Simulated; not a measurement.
# The band structure of Zn₂In₂S₅

A slab with the composition Zn₂In₂S₅, 27.3 Å thick, with a = 3.850 Å in the plane. These bands were taken from a PBEsol calculation with spin–orbit coupling by the program (a plane-wave cutoff of 420 eV and 12 × 12 × 1 k-points). Zero is the Fermi level.

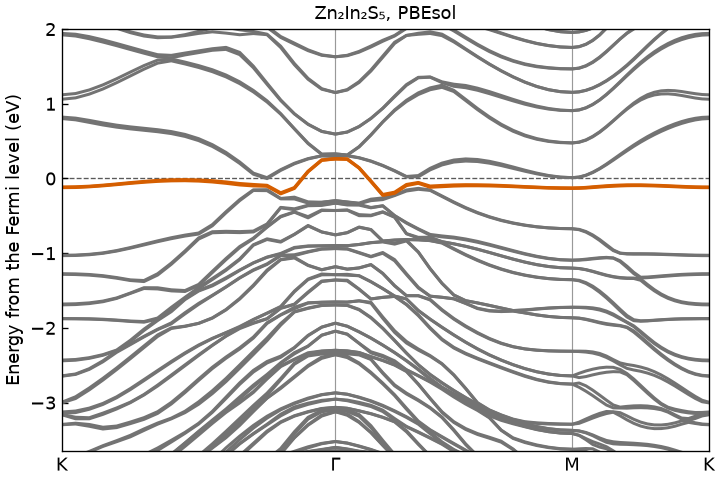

There is no gap: two bands pass through the Fermi level on the path. The lowest of them runs from −0.23 eV between Γ and M (about 20 % of the way from Γ) to 0.26 eV at Γ. Another, higher up, runs from −0.22 eV between Γ and M (about 20 % of the way from Γ) to 0.26 eV at Γ.

The run (SCF and bands, PBEsol, spin-orbit, Zn2In2S5, 18 atoms, k-mesh 12×12×1, cutoff 420 eV) took 40 min on 4 threads of Arm Neoverse V2, shared host.
